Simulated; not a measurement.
# Relaxation around Bi on the Si site in Si₃N₄

Bi on the Si site in Si₃N₄, a crystal with space group P6₃/m: neutral, in a supercell of 126 atoms whose total spin moment was set to 1 μB. The atoms were relaxed with PBEsol.

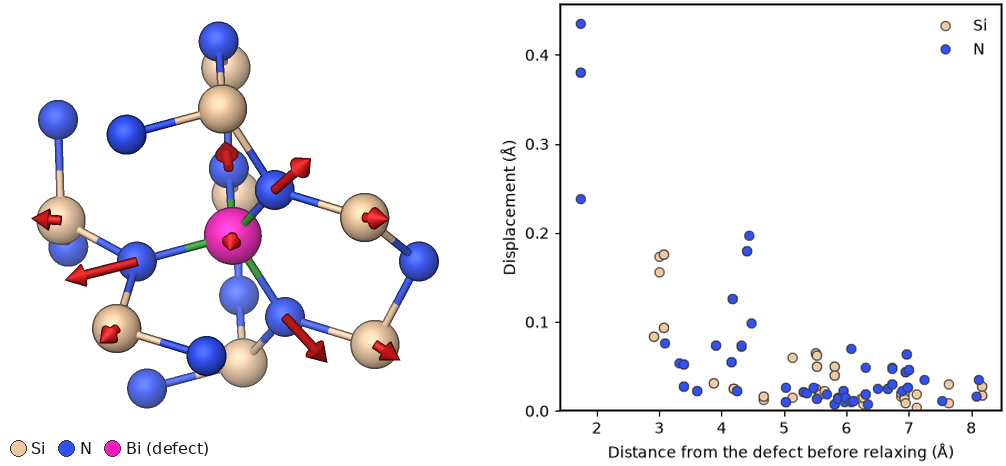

Left: the surroundings of the defect before relaxing, with arrows 3 times as long as the displacements. Right: how far each other atom moves.

The nearest neighbours of the Bi atom are four N. Their distance from it grows from 1.74 to 2.10 Å on average. Bi itself leaves the site's centre by 0.13 Å. The largest displacement of another atom is 0.43 Å; beyond 4.4 Å, half the shortest distance between a defect and its periodic image, no atom moves by more than 0.20 Å.

Cost of the run (relaxation of atoms, PBEsol, spin-polarised, Si53BiN72, 126 atoms, k-mesh 1×1×1, cutoff 420 eV): 7.3 min of wall time on 4 threads of Intel Xeon Platinum 8259CL at 2.50GHz (Skylake/Cascade Lake), shared host.
